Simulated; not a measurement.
# Charge states of Ga_Ca in CaF₂

Ga on a Ca site (Ga_Ca) in CaF₂ (Fm3̄m), in a supercell of 81 atoms. The energies are PBEsol results of an electronic-structure code. Formation energies are given with chemical potentials of the pure elements. For Ca that is the Ca-rich limit. Other conditions shift all charge states alike, by an amount that depends on the compounds of Ga too. Each straight piece belongs to one charge state, whose charge is the slope; dots mark the transition levels.

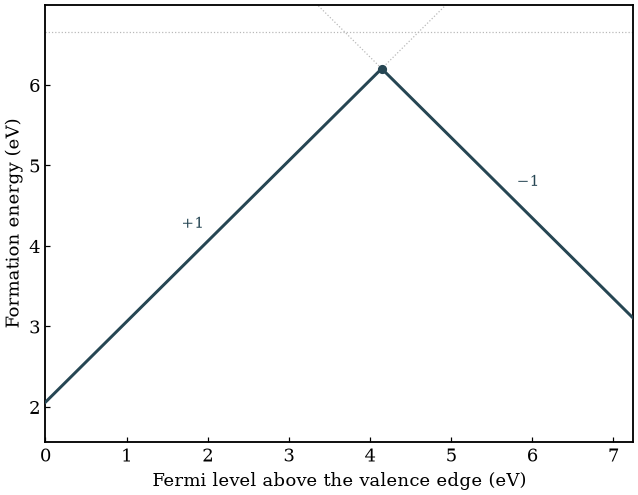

From the valence edge to the conduction edge the lowest charge state goes +1 → −1. The transition level is ε(+1/−1) = 4.14 eV above the valence edge. 0 is never the lowest state: the defect goes from +1 straight to −1, which is called negative-U behaviour.

```
charge state  formation energy at the valence edge (eV)  at the conduction edge (eV)
          +1                                       2.06                         9.31
           0                                       6.66                         6.66
          −1                                      10.35                         3.10
```

Charge states from +1 to −1 were run. The corrections for finite cell size reach 0.25 eV. The gap of 7.25 eV is that of PBEsol, which is as a rule too small; with a hybrid functional levels can move by an eV or more too. The chemical potential of Ga is that of the pure element; where a compound with the host's elements holds it more firmly, the true limit is lower, which raises all these energies alike and leaves the levels alone.

Unless a measurement is named, the values are calculated.

Measured cost of this study's runs, whether or not they are used above, all on 4 threads of Intel Xeon Platinum 8259CL at 2.50GHz (Skylake/Cascade Lake), shared host:

| run | level | formula | atoms | charge | k-mesh | cutoff | runs | wall time |
| --- | --- | --- | --- | --- | --- | --- | --- | --- |
| relaxation of atoms | PBEsol | Ca26GaF54 | 81 | -1 | 1×1×1 | 420 eV | 1 | 2 min |
| relaxation of atoms | PBEsol, spin-polarised | Ca26GaF54 | 81 | 0 | 1×1×1 | 420 eV | 1 | 3.5 min |
| relaxation of atoms | PBEsol | Ca26GaF54 | 81 | +1 | 1×1×1 | 420 eV | 1 | 3.7 min |
| relaxation of atoms | PBEsol | CaF2 | 3 in the unit cell | 0 | 1×1×1 | 420 eV | 1 | 34 s |
| SCF and bands | PBEsol | CaF2 | 3 | 0 | 9×9×9 | 420 eV | 2 | 2 s each |
| SCF, from a saved state | PBEsol | Ca26GaF54 | 81 | -1 | 2×2×2 | 420 eV | 1 | 2.9 min |
| SCF, from a saved state | PBEsol, spin-polarised | Ca26GaF54 | 81 | 0 | 2×2×2 | 420 eV | 2 | 6.9 to 7.2 min each |
| SCF and fields at the nuclei, from a saved state | PBEsol, spin-polarised | Ca26GaF54 | 81 | 0 | 2×2×2 | 420 eV | 1 | 6.4 min |
| SCF, from a saved state | PBEsol | Ca26GaF54 | 81 | +1 | 2×2×2 | 420 eV | 1 | 2.7 min |
| SCF | PBEsol | CaF2 | 81 | 0 | 2×2×2 | 420 eV | 1 | 53 s |
| place-levels (post-processing) | PBEsol | Ca26GaF54 | 81 | 0 | – | – | 1 | 0.99 s |

Each time is that of one step. Some steps read the files of earlier runs, which need not all be listed here.
